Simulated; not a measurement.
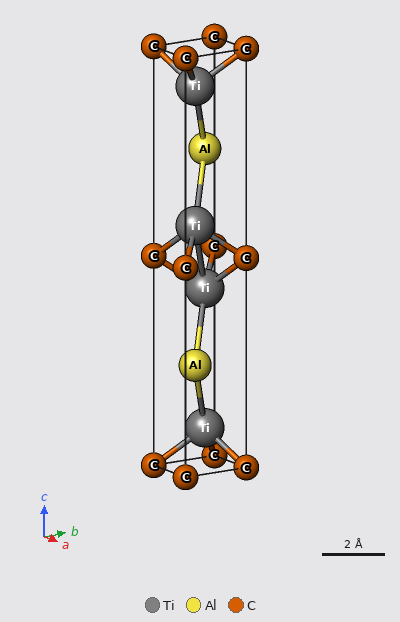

**Figure 1.** The structure as given in the input (ball-and-stick view of the cell of the calculation, seen slightly off an axis). An atom can appear more than once, as a periodic image.

# Geometry relaxation of Ti2AlC (part 1 of 2)

System: Ti2AlC (P6₃/mmc, 8 atoms in the cell).
Method: DFT PBEsol, scalar-relativistic, plane waves, PAW, no spin polarisation.

The structure derives from a Materials Project entry. It belongs to a series of runs on one base structure; here: relaxed at 5 GPa.

What the program printed
```
band count auto-derived: 40 (N_el = 62.0; filled up to band 31; 39 by the electrons, moments and atoms)
Engine: dft, x86_64-unknown-linux-gnu
Pseudopotentials: kind: paw
Pseudopotential: Ti, paw, valence charge 12, recommended cutoff 420 eV (normal), Ti.paw
Pseudopotential: Al, paw, valence charge 3, recommended cutoff 420 eV (normal), Al.paw
Pseudopotential: C, paw, valence charge 4, recommended cutoff 420 eV (normal), C.paw
Functional definition: PBEsol
  exchange = pbesol_x
  correlation = pbesol_c
Crystal: 8 atoms, lattice volume = 108.960 Å³
Basis set: ecut = 420 eV, 2121 PW (Γ), exchange–correlation on 48×48×192 points (8 copies of the dense FFT grid, shifted against one another)
Bands: 40, of which v1, the nominal top of the filled ones, is band 31 counted from 1 (30 counted from 0)
Symmetry: 24 space group operations
Space group: P63/mmc (ITA 194), of the structure as read, at distance tolerance 4.8e-5 Å
k-points: 57 of 576
Non-local potential: Ti, projectors of the file, l = 0: 3, l = 1: 2, l = 2: 3, l = 3: 1
Non-local potential: Al, projectors of the file, l = 0: 2, l = 1: 2, l = 2: 1
Non-local potential: C, projectors of the file, l = 0: 2, l = 1: 2, l = 2: 1
PAW form: soft (Blöchl's): semilocal exchange-correlation on the pseudo side does not see the compensation charge
PAW frozen core: Ti, regenerated for the run's functional, and the local potential with it (the file was generated under x = pbe(κ = 0.804, μ = 0.2195149727645171), c = pbe(β = 0.06672455060314922))
PAW frozen core: Al, regenerated for the run's functional, and the local potential with it (the file was generated under x = pbe(κ = 0.804, μ = 0.2195149727645171), c = pbe(β = 0.06672455060314922))
PAW frozen core: C, regenerated for the run's functional, and the local potential with it (the file was generated under x = pbe(κ = 0.804, μ = 0.2195149727645171), c = pbe(β = 0.06672455060314922))
PAW one-centre angular grid: Ti, 590 points (default); XC on 64 Gauss nodes
PAW one-centre angular grid: Al, 110 points (default); XC on 64 Gauss nodes
PAW one-centre angular grid: C, 110 points (default); XC on 64 Gauss nodes
Initial density: superposition of atomic densities (neutral atoms: chi_scale 0, normalization atom), corrected by the library's trained network
Initial wavefunctions: pseudopotential atomic-orbital guess
Functional: x = pbesol(κ = 0.804, μ = 0.12345679012345678), c = pbesol(β = 0.046)
SCF iter   1: F=—  HF=-11444.267635 eV  |F-HF|=—  |Δ(HF+E_count)|=         —  Δρ=5.78e-3  dr2=3.36e-2  ethr=1.77e-3  ⟨swp⟩=5.7  Hψ=9266  notcnv=0
preconditioner: auto → Kerker (q_TF=auto, 2.484 Å⁻¹)  [metal: Δε(μ)=0.033 eV  Ē_g=5.621 eV  σ=0.150 eV  W_gap=0.06  n_scr=28 (ndim 8)  ℏωp=19.5 eV  f_vac=0.000  D(μ)=3.09/eV (n_scr^D=8)]
SCF iter   2: F=—  HF=-11444.258428 eV  |F-HF|=—  |Δ(HF+E_count)|=   9.21e-3  Δρ=2.53e-3  dr2=7.02e-3  ethr=5.42e-5  ⟨swp⟩=2.6  Hψ=4123  notcnv=0
SCF iter   3: F=—  HF=-11444.256471 eV  |F-HF|=—  |Δ(HF+E_count)|=   1.96e-3  Δρ=5.25e-4  dr2=3.24e-4  ethr=1.13e-5  ⟨swp⟩=2.0  Hψ=3136  notcnv=0
SCF iter   4: F=—  HF=-11444.256414 eV  |F-HF|=—  |Δ(HF+E_count)|=   5.70e-5  Δρ=1.68e-4  dr2=6.07e-5  ethr=5.22e-7  ⟨swp⟩=2.1  Hψ=3020  notcnv=0
SCF iter   5: F=—  HF=-11444.256288 eV  |F-HF|=—  |Δ(HF+E_count)|=   1.26e-4  Δρ=2.99e-5  dr2=3.31e-6  ethr=9.79e-8  ⟨swp⟩=2.0  Hψ=2917  notcnv=0
SCF iter   6: F=-11444.256288 eV  HF=-11444.256288 eV  |F-HF|=4.55e-8  |Δ(HF+E_count)|=   5.21e-7  Δρ=6.92e-6  dr2=6.45e-8  ethr=1.61e-10  ⟨swp⟩=4.0  Hψ=8756  notcnv=0
SCF 1 converged in 6 iterations: F = -11444.256288 eV  dr2 = 6.45e-8
  greatest PAW one-centre occupation: 0.999 electrons in one spin orbital (limit 2), on the Ti atom at site 3 (counted from 0), in its partial waves of l = 0
relax step   1: F+E_penalty+E_count = -11444.25628755 eV  Δ(F+E_penalty+E_count) = +0.000e0 eV  max|allowed force component| = 2.574e-4 eV/Å  Δτ_max = 0.0000 Å  P = +0.002 GPa  Ω = 108.960 Å³  (6 SCF iters, dr2 threshold 1.00e-7 eV, accepted)
Crystal: 8 atoms, lattice volume = 102.973 Å³
Basis set: ecut = 420 eV, 1965 PW (Γ), exchange–correlation on 48×48×192 points (8 copies of the dense FFT grid, shifted against one another)
Initial density: handed on by an earlier stage of this run
Initial wavefunctions: those handed on with the density
iter 1 solved again at ethr=1.06e-4 eV; its pass at ethr=3.10e-3 eV (dr2=6.59e-2 eV) is discarded
SCF iter   1: F=—  HF=-11444.091906 eV  |F-HF|=—  |Δ(HF+E_count)|=         —  Δρ=6.37e-3  dr2=6.63e-2  ethr=1.06e-4  ⟨swp⟩=1.0  Hψ=12405  notcnv=0
preconditioner: auto → Kerker (q_TF=auto, 2.507 Å⁻¹)  [metal: Δε(μ)=0.043 eV  Ē_g=5.768 eV  σ=0.150 eV  W_gap=0.07  n_scr=28 (ndim 8)  ℏωp=20.0 eV  f_vac=0.000  D(μ)=3.19/eV (n_scr^D=10)]
SCF iter   2: F=—  HF=-11444.081245 eV  |F-HF|=—  |Δ(HF+E_count)|=   1.07e-2  Δρ=2.70e-3  dr2=1.74e-2  ethr=1.06e-4  ⟨swp⟩=2.1  Hψ=2688  notcnv=0
SCF iter   3: F=—  HF=-11444.078502 eV  |F-HF|=—  |Δ(HF+E_count)|=   2.74e-3  Δρ=8.80e-4  dr2=2.46e-3  ethr=2.80e-5  ⟨swp⟩=1.8  Hψ=2478  notcnv=0
SCF iter   4: F=—  HF=-11444.078015 eV  |F-HF|=—  |Δ(HF+E_count)|=   4.86e-4  Δρ=2.09e-4  dr2=1.03e-4  ethr=3.96e-6  ⟨swp⟩=2.2  Hψ=2829  notcnv=0
SCF iter   5: F=—  HF=-11444.078017 eV  |F-HF|=—  |Δ(HF+E_count)|=   1.81e-6  Δρ=5.90e-5  dr2=3.45e-6  ethr=1.66e-7  ⟨swp⟩=2.0  Hψ=3111  notcnv=0
SCF iter   6: F=-11444.078017 eV  HF=-11444.078017 eV  |F-HF|=1.55e-7  |Δ(HF+E_count)|=   3.43e-7  Δρ=1.14e-5  dr2=1.96e-7  ethr=1.29e-9  ⟨swp⟩=6.8  Hψ=9208  notcnv=0
SCF 2 converged in 6 iterations: F = -11444.078017 eV  dr2 = 1.96e-7
relax step   2: F+E_penalty+E_count = -11444.07801665 eV  Δ(F+E_penalty+E_count) = +1.783e-1 eV  max|allowed force component| = 4.404e-1 eV/Å  Δτ_max = 0.0431 Å  P = +8.203 GPa  Ω = 102.973 Å³  energy of the carried Pulay correction = +4.370e-3 eV  (6 SCF iters, dr2 threshold 8.00e-7 eV, accepted)
Crystal: 8 atoms, lattice volume = 105.736 Å³
Basis set: ecut = 420 eV, 1977 PW (Γ), exchange–correlation on 48×48×192 points (8 copies of the dense FFT grid, shifted against one another)
iter 1 solved again at ethr=6.66e-5 eV; its pass at ethr=3.10e-3 eV (dr2=4.13e-2 eV) is discarded
SCF iter   1: F=—  HF=-11444.220126 eV  |F-HF|=—  |Δ(HF+E_count)|=         —  Δρ=3.78e-3  dr2=4.23e-2  ethr=6.66e-5  ⟨swp⟩=1.0  Hψ=11284  notcnv=0
preconditioner: auto → Kerker (q_TF=auto, 2.496 Å⁻¹)  [metal: Δε(μ)=0.032 eV  Ē_g=5.675 eV  σ=0.150 eV  W_gap=0.05  n_scr=28 (ndim 8)  ℏωp=19.8 eV  f_vac=0.000  D(μ)=3.21/eV (n_scr^D=10)]
SCF iter   2: F=—  HF=-11444.215279 eV  |F-HF|=—  |Δ(HF+E_count)|=   4.85e-3  Δρ=1.91e-3  dr2=1.47e-2  ethr=6.66e-5  ⟨swp⟩=1.4  Hψ=2338  notcnv=0
SCF iter   3: F=—  HF=-11444.212998 eV  |F-HF|=—  |Δ(HF+E_count)|=   2.28e-3  Δρ=6.07e-4  dr2=1.11e-3  ethr=2.38e-5  ⟨swp⟩=2.0  Hψ=2599  notcnv=0
SCF iter   4: F=—  HF=-11444.212783 eV  |F-HF|=—  |Δ(HF+E_count)|=   2.16e-4  Δρ=1.74e-4  dr2=7.68e-5  ethr=1.79e-6  ⟨swp⟩=2.1  Hψ=3083  notcnv=0
SCF iter   5: F=—  HF=-11444.212682 eV  |F-HF|=—  |Δ(HF+E_count)|=   1.00e-4  Δρ=4.19e-5  dr2=1.18e-6  ethr=1.24e-7  ⟨swp⟩=2.0  Hψ=2997  notcnv=0
SCF iter   6: F=-11444.212682 eV  HF=-11444.212682 eV  |F-HF|=7.33e-8  |Δ(HF+E_count)|=   2.38e-8  Δρ=9.17e-6  dr2=1.11e-7  ethr=1.29e-9  ⟨swp⟩=6.8  Hψ=8972  notcnv=0
SCF 3 converged in 6 iterations: F = -11444.212682 eV  dr2 = 1.11e-7
relax step   3: F+E_penalty+E_count = -11444.21268212 eV  Δ(F+E_penalty+E_count) = -1.347e-1 eV  max|allowed force component| = 4.556e-2 eV/Å  Δτ_max = 0.0283 Å  P = +4.552 GPa  Ω = 105.736 Å³  energy of the carried Pulay correction = +2.322e-3 eV  (6 SCF iters, dr2 threshold 8.00e-7 eV, accepted)
Crystal: 8 atoms, lattice volume = 105.568 Å³
iter 1 solved again at ethr=7.77e-7 eV; its pass at ethr=3.10e-3 eV (dr2=4.82e-4 eV) is discarded
SCF iter   1: F=—  HF=-11444.208095 eV  |F-HF|=—  |Δ(HF+E_count)|=         —  Δρ=3.71e-4  dr2=4.43e-4  ethr=7.77e-7  ⟨swp⟩=1.5  Hψ=8688  notcnv=0
preconditioner: auto → Kerker (q_TF=auto, 2.497 Å⁻¹)  [metal: Δε(μ)=0.026 eV  Ē_g=5.695 eV  σ=0.150 eV  W_gap=0.04  n_scr=28 (ndim 8)  ℏωp=19.8 eV  f_vac=0.000  D(μ)=3.15/eV (n_scr^D=8)]
SCF iter   2: F=—  HF=-11444.207960 eV  |F-HF|=—  |Δ(HF+E_count)|=   1.36e-4  Δρ=1.44e-4  dr2=1.30e-4  ethr=7.14e-7  ⟨swp⟩=2.0  Hψ=2518  notcnv=0
SCF iter   3: F=—  HF=-11444.207941 eV  |F-HF|=—  |Δ(HF+E_count)|=   1.90e-5  Δρ=4.16e-5  dr2=1.45e-5  ethr=2.10e-7  ⟨swp⟩=2.0  Hψ=2647  notcnv=0
iter 4 did not close the SCF: its close was put off for the readings that it lacked (scf_convergence_deferred on its scf_iter line)
SCF iter   4: F=-11444.207938 eV  HF=-11444.207938 eV  |F-HF|=4.36e-7  |Δ(HF+E_count)|=   2.54e-6  Δρ=1.33e-5  dr2=5.11e-7  ethr=2.34e-8  ⟨swp⟩=2.0  Hψ=2828  notcnv=0
iter 5 did not close the SCF: its close was put off for the readings that it lacked (scf_convergence_deferred on its scf_iter line)
SCF iter   5: F=-11444.207938 eV  HF=-11444.207938 eV  |F-HF|=7.19e-9  |Δ(HF+E_count)|=   9.34e-8  Δρ=3.88e-6  dr2=1.37e-8  ethr=8.24e-10  ⟨swp⟩=2.0  Hψ=3164  notcnv=0
SCF iter   6: F=-11444.207938 eV  HF=-11444.207938 eV  |F-HF|=2.00e-10  |Δ(HF+E_count)|=   1.99e-9  Δρ=6.32e-7  dr2=4.01e-10  ethr=2.20e-11  ⟨swp⟩=1.2  Hψ=6271  notcnv=0
SCF 4 converged in 6 iterations: F = -11444.207938 eV  dr2 = 4.01e-10
relax step   4: F+E_penalty+E_count = -11444.20793810 eV  Δ(F+E_penalty+E_count) = +4.744e-3 eV  max|allowed force component| = 1.397e-2 eV/Å  Δτ_max = 0.0006 Å  P = +4.891 GPa  Ω = 105.568 Å³  energy of the carried Pulay correction = +2.444e-3 eV  (6 SCF iters, dr2 threshold 6.30e-7 eV, accepted)
Crystal: 8 atoms, lattice volume = 105.520 Å³
iter 1 solved again at ethr=1.24e-7 eV; its pass at ethr=3.10e-3 eV (dr2=7.71e-5 eV) is discarded
SCF iter   1: F=—  HF=-11444.206600 eV  |F-HF|=—  |Δ(HF+E_count)|=         —  Δρ=1.55e-4  dr2=7.11e-5  ethr=1.24e-7  ⟨swp⟩=1.5  Hψ=8683  notcnv=0
preconditioner: auto → Kerker (q_TF=auto, 2.497 Å⁻¹)  [metal: Δε(μ)=0.027 eV  Ē_g=5.696 eV  σ=0.150 eV  W_gap=0.04  n_scr=28 (ndim 8)  ℏωp=19.8 eV  f_vac=0.000  D(μ)=3.15/eV (n_scr^D=8)]
SCF iter   2: F=—  HF=-11444.206516 eV  |F-HF|=—  |Δ(HF+E_count)|=   8.46e-5  Δρ=6.28e-5  dr2=2.09e-5  ethr=1.15e-7  ⟨swp⟩=1.9  Hψ=2504  notcnv=0
SCF iter   3: F=—  HF=-11444.206505 eV  |F-HF|=—  |Δ(HF+E_count)|=   1.04e-5  Δρ=1.61e-5  dr2=2.03e-6  ethr=3.37e-8  ⟨swp⟩=2.0  Hψ=2721  notcnv=0
SCF iter   4: F=—  HF=-11444.206505 eV  |F-HF|=—  |Δ(HF+E_count)|=   3.52e-7  Δρ=5.74e-6  dr2=1.07e-7  ethr=3.28e-9  ⟨swp⟩=2.0  Hψ=2833  notcnv=0
iter 5 did not close the SCF: its close was put off for the readings that it lacked (scf_convergence_deferred on its scf_iter line)
SCF iter   5: F=-11444.206505 eV  HF=-11444.206505 eV  |F-HF|=1.18e-9  |Δ(HF+E_count)|=   2.07e-8  Δρ=1.58e-6  dr2=2.30e-9  ethr=1.73e-10  ⟨swp⟩=2.0  Hψ=3102  notcnv=0
SCF iter   6: F=-11444.206505 eV  HF=-11444.206505 eV  |F-HF|=2.36e-11  |Δ(HF+E_count)|=  3.66e-10  Δρ=2.48e-7  dr2=5.58e-11  ethr=3.72e-12  ⟨swp⟩=1.8  Hψ=6686  notcnv=0
SCF 5 converged in 6 iterations: F = -11444.206505 eV  dr2 = 5.58e-11
relax step   5: F+E_penalty+E_count = -11444.20650503 eV  Δ(F+E_penalty+E_count) = +1.433e-3 eV  max|allowed force component| = 1.500e-5 eV/Å  Δτ_max = 0.0005 Å  P = +5.003 GPa  Ω = 105.520 Å³  energy of the carried Pulay correction = +2.479e-3 eV  (6 SCF iters, dr2 threshold 3.45e-8 eV, accepted)
Initial wavefunctions: pseudopotential atomic-orbital guess (no wavefunctions were taken with the density)
iter 1 solved again at ethr=2.63e-8 eV; its pass at ethr=3.10e-3 eV (dr2=1.63e-5 eV) is discarded
SCF iter   1: F=—  HF=-11444.204439 eV  |F-HF|=—  |Δ(HF+E_count)|=         —  Δρ=7.44e-5  dr2=1.05e-6  ethr=2.63e-8  ⟨swp⟩=3.4  Hψ=14524  notcnv=0
preconditioner: auto → Kerker (q_TF=auto, 2.497 Å⁻¹)  [metal: Δε(μ)=0.027 eV  Ē_g=5.695 eV  σ=0.150 eV  W_gap=0.04  n_scr=28 (ndim 8)  ℏωp=19.8 eV  f_vac=0.000  D(μ)=3.15/eV (n_scr^D=8)]
SCF iter   2: F=—  HF=-11444.204358 eV  |F-HF|=—  |Δ(HF+E_count)|=   8.06e-5  Δρ=3.87e-5  dr2=2.09e-7  ethr=1.70e-9  ⟨swp⟩=2.0  Hψ=2931  notcnv=0
SCF iter   3: F=—  HF=-11444.204358 eV  |F-HF|=—  |Δ(HF+E_count)|=   2.57e-7  Δρ=6.41e-6  dr2=5.72e-9  ethr=3.37e-10  ⟨swp⟩=2.0  Hψ=2836  notcnv=0
SCF iter   4: F=—  HF=-11444.204358 eV  |F-HF|=—  |Δ(HF+E_count)|=   6.44e-9  Δρ=3.93e-7  dr2=6.59e-11  ethr=9.22e-12  ⟨swp⟩=2.1  Hψ=3146  notcnv=0
iter 5 did not close the SCF: its close was put off for the readings that it lacked (scf_convergence_deferred on its scf_iter line)
SCF iter   5: F=-11444.204358 eV  HF=-11444.204358 eV  |F-HF|=3.64e-12  |Δ(HF+E_count)|=  3.27e-11  Δρ=8.12e-8  dr2=6.37e-12  ethr=1.00e-12  ⟨swp⟩=1.0  Hψ=2281  notcnv=0
iter 6 did not close the SCF: its close was put off for the readings that it lacked (scf_convergence_deferred on its scf_iter line)
SCF iter   6: F=-11444.204358 eV  HF=-11444.204358 eV  |F-HF|=3.64e-12  |Δ(HF+E_count)|=  5.46e-12  Δρ=2.35e-8  dr2=6.47e-13  ethr=1.00e-12  ⟨swp⟩=1.0  Hψ=2280  notcnv=0
iter 7 did not close the SCF: its close was put off for the readings that it lacked (scf_convergence_deferred on its scf_iter line)
SCF iter   7: F=-11444.204358 eV  HF=-11444.204358 eV  |F-HF|=0.00e0  |Δ(HF+E_count)|=  3.64e-12  Δρ=5.94e-9  dr2=6.16e-14  ethr=1.00e-12  ⟨swp⟩=1.0  Hψ=2280  notcnv=0
iter 8 did not close the SCF: its close was put off for the readings that it lacked (scf_convergence_deferred on its scf_iter line)
SCF iter   8: F=-11444.204358 eV  HF=-11444.204358 eV  |F-HF|=3.64e-12  |Δ(HF+E_count)|=  1.82e-12  Δρ=4.40e-9  dr2=2.59e-14  ethr=1.00e-12  ⟨swp⟩=1.0  Hψ=2280  notcnv=0
SCF iter   9: F=-11444.204358 eV  HF=-11444.204358 eV  |F-HF|=3.64e-12  |Δ(HF+E_count)|=  3.64e-12  Δρ=1.28e-9  dr2=2.48e-15  ethr=1.00e-12  ⟨swp⟩=2.1  Hψ=5673  notcnv=0
SCF 6 converged in 9 iterations: F = -11444.204358 eV  dr2 = 2.48e-15
relax step   6: F+E_penalty+E_count = -11444.20435826 eV  Δ(F+E_penalty+E_count) = +2.147e-3 eV  max|allowed force component| = 1.405e-4 eV/Å  Δτ_max = 0.0000 Å  P = +4.975 GPa  Ω = 105.520 Å³  stress off target by 4.69e-2 GPa  SCF on the basis re-selected at this cell (its energy is not comparable with the rows above)  (9 SCF iters)
basis re-selected at this cell: Δ(F+E_penalty+E_count) = +2.147e-3 eV, ΔP = -0.028 GPa vs the last step (what re-selecting the basis moved, of the pressure what is left beyond the Pulay correction that the steps carried, after the strain that the cell walked since its last selection, with what the two solves' SCF thresholds leave and, on support functions, any second-order correction that the steps lacked; it is no measure of the basis error at this ecutwfc). This SCF's stress stands 4.69e-2 GPa from its target on what of the cell is left free (relax.cell.stress_tol is 2.00e-2 GPa) and its largest allowed force component is 1.41e-4 eV/Å (relax.f_tol is 1.00e-3 eV/Å): not within both, so this SCF does not close the relaxation
Crystal: 8 atoms, lattice volume = 105.504 Å³
iter 1 solved again at ethr=1.06e-9 eV; its pass at ethr=3.10e-3 eV (dr2=6.56e-7 eV) is discarded
SCF iter   1: F=—  HF=-11444.203950 eV  |F-HF|=—  |Δ(HF+E_count)|=         —  Δρ=1.93e-5  dr2=5.44e-7  ethr=1.06e-9  ⟨swp⟩=2.4  Hψ=10632  notcnv=0
preconditioner: auto → Kerker (q_TF=auto, 2.497 Å⁻¹)  [metal: Δε(μ)=0.026 eV  Ē_g=5.696 eV  σ=0.150 eV  W_gap=0.04  n_scr=28 (ndim 8)  ℏωp=19.8 eV  f_vac=0.000  D(μ)=3.14/eV (n_scr^D=8)]
SCF iter   2: F=—  HF=-11444.203868 eV  |F-HF|=—  |Δ(HF+E_count)|=   8.19e-5  Δρ=7.51e-6  dr2=1.38e-7  ethr=8.77e-10  ⟨swp⟩=2.0  Hψ=3065  notcnv=0
SCF iter   3: F=—  HF=-11444.203868 eV  |F-HF|=—  |Δ(HF+E_count)|=   1.94e-8  Δρ=2.78e-6  dr2=2.74e-8  ethr=2.23e-10  ⟨swp⟩=2.2  Hψ=2771  notcnv=0
iter 4 did not close the SCF: its close was put off for the readings that it lacked (scf_convergence_deferred on its scf_iter line)
SCF iter   4: F=-11444.203868 eV  HF=-11444.203868 eV  |F-HF|=1.76e-9  |Δ(HF+E_count)|=   5.82e-9  Δρ=6.16e-7  dr2=1.97e-9  ethr=4.43e-11  ⟨swp⟩=2.0  Hψ=2861  notcnv=0
iter 5 did not close the SCF: its close was put off for the readings that it lacked (scf_convergence_deferred on its scf_iter line)
SCF iter   5: F=-11444.203868 eV  HF=-11444.203868 eV  |F-HF|=1.82e-11  |Δ(HF+E_count)|=  3.77e-10  Δρ=2.28e-7  dr2=4.01e-11  ethr=3.17e-12  ⟨swp⟩=2.0  Hψ=2995  notcnv=0
SCF iter   6: F=-11444.203868 eV  HF=-11444.203868 eV  |F-HF|=3.64e-12  |Δ(HF+E_count)|=  3.64e-12  Δρ=3.70e-8  dr2=1.17e-12  ethr=1.00e-12  ⟨swp⟩=2.0  Hψ=5506  notcnv=0
SCF 7 converged in 6 iterations: F = -11444.203868 eV  dr2 = 1.17e-12
relax step   7: F+E_penalty+E_count = -11444.20386844 eV  Δ(F+E_penalty+E_count) = +4.898e-4 eV  max|allowed force component| = 4.746e-4 eV/Å  Δτ_max = 0.0001 Å  P = +5.000 GPa  Ω = 105.504 Å³  energy of the carried Pulay correction = +1.199e-5 eV  (6 SCF iters, dr2 threshold 5.51e-9 eV, accepted)
iter 1 solved again at ethr=2.60e-8 eV; its pass at ethr=3.10e-3 eV (dr2=1.61e-5 eV) is discarded
SCF iter   1: F=—  HF=-11444.203940 eV  |F-HF|=—  |Δ(HF+E_count)|=         —  Δρ=1.32e-6  dr2=2.09e-9  ethr=2.60e-8  ⟨swp⟩=3.4  Hψ=14528  notcnv=0
SCF iter   2: F=—  HF=-11444.203860 eV  |F-HF|=—  |Δ(HF+E_count)|=   8.02e-5  Δρ=6.24e-7  dr2=3.83e-10  ethr=3.37e-12  ⟨swp⟩=3.2  Hψ=4943  notcnv=0
SCF iter   3: F=—  HF=-11444.203860 eV  |F-HF|=—  |Δ(HF+E_count)|=  1.27e-11  Δρ=4.05e-7  dr2=1.60e-10  ethr=1.00e-12  ⟨swp⟩=1.0  Hψ=2288  notcnv=0
SCF iter   4: F=—  HF=-11444.203860 eV  |F-HF|=—  |Δ(HF+E_count)|=  3.64e-12  Δρ=2.01e-7  dr2=5.09e-11  ethr=1.00e-12  ⟨swp⟩=1.0  Hψ=2280  notcnv=0
iter 5 did not close the SCF: its close was put off for the readings that it lacked (scf_convergence_deferred on its scf_iter line)
SCF iter   5: F=-11444.203860 eV  HF=-11444.203860 eV  |F-HF|=9.09e-12  |Δ(HF+E_count)|=  1.82e-12  Δρ=8.84e-8  dr2=1.24e-11  ethr=1.00e-12  ⟨swp⟩=1.0  Hψ=2280  notcnv=0
iter 6 did not close the SCF: its close was put off for the readings that it lacked (scf_convergence_deferred on its scf_iter line)
SCF iter   6: F=-11444.203860 eV  HF=-11444.203860 eV  |F-HF|=0.00e0  |Δ(HF+E_count)|=  1.82e-12  Δρ=6.68e-8  dr2=6.65e-12  ethr=1.00e-12  ⟨swp⟩=1.0  Hψ=2280  notcnv=0
iter 7 did not close the SCF: its close was put off for the readings that it lacked (scf_convergence_deferred on its scf_iter line)
SCF iter   7: F=-11444.203860 eV  HF=-11444.203860 eV  |F-HF|=1.82e-12  |Δ(HF+E_count)|=  1.82e-12  Δρ=2.90e-8  dr2=1.23e-12  ethr=1.00e-12  ⟨swp⟩=1.0  Hψ=2280  notcnv=0
iter 8 did not close the SCF: its close was put off for the readings that it lacked (scf_convergence_deferred on its scf_iter line)
SCF iter   8: F=-11444.203860 eV  HF=-11444.203860 eV  |F-HF|=7.28e-12  |Δ(HF+E_count)|=  1.82e-12  Δρ=1.17e-8  dr2=1.96e-13  ethr=1.00e-12  ⟨swp⟩=1.0  Hψ=2280  notcnv=0
SCF iter   9: F=-11444.203860 eV  HF=-11444.203860 eV  |F-HF|=3.64e-12  |Δ(HF+E_count)|=  3.64e-12  Δρ=4.75e-9  dr2=3.35e-14  ethr=1.00e-12  ⟨swp⟩=2.8  Hψ=6001  notcnv=0
SCF 8 converged in 9 iterations: F = -11444.203860 eV  dr2 = 3.35e-14
relax step   8: F+E_penalty+E_count = -11444.20385952 eV  Δ(F+E_penalty+E_count) = +8.912e-6 eV  max|allowed force component| = 4.769e-4 eV/Å  Δτ_max = 0.0000 Å  P = +5.000 GPa  Ω = 105.504 Å³  stress off target by 4.52e-3 GPa  SCF on the basis re-selected at this cell (its energy is not comparable with the rows above)  (9 SCF iters)
```

Time and hardware: the PBEsol cell relaxation behind this (8 atoms in its input) needed 37 s (wall time) on 2 threads of Intel Xeon 6975P-C (Granite Rapids), with a peak memory of 0.56 GiB. Command: `dft run input.yaml --threads 2 --pin off --max-ram 6144MiB --backend cpu --events-out ev --progress --plain --runs-dir out`. The host was shared, so the time is rough. The program was a development build.
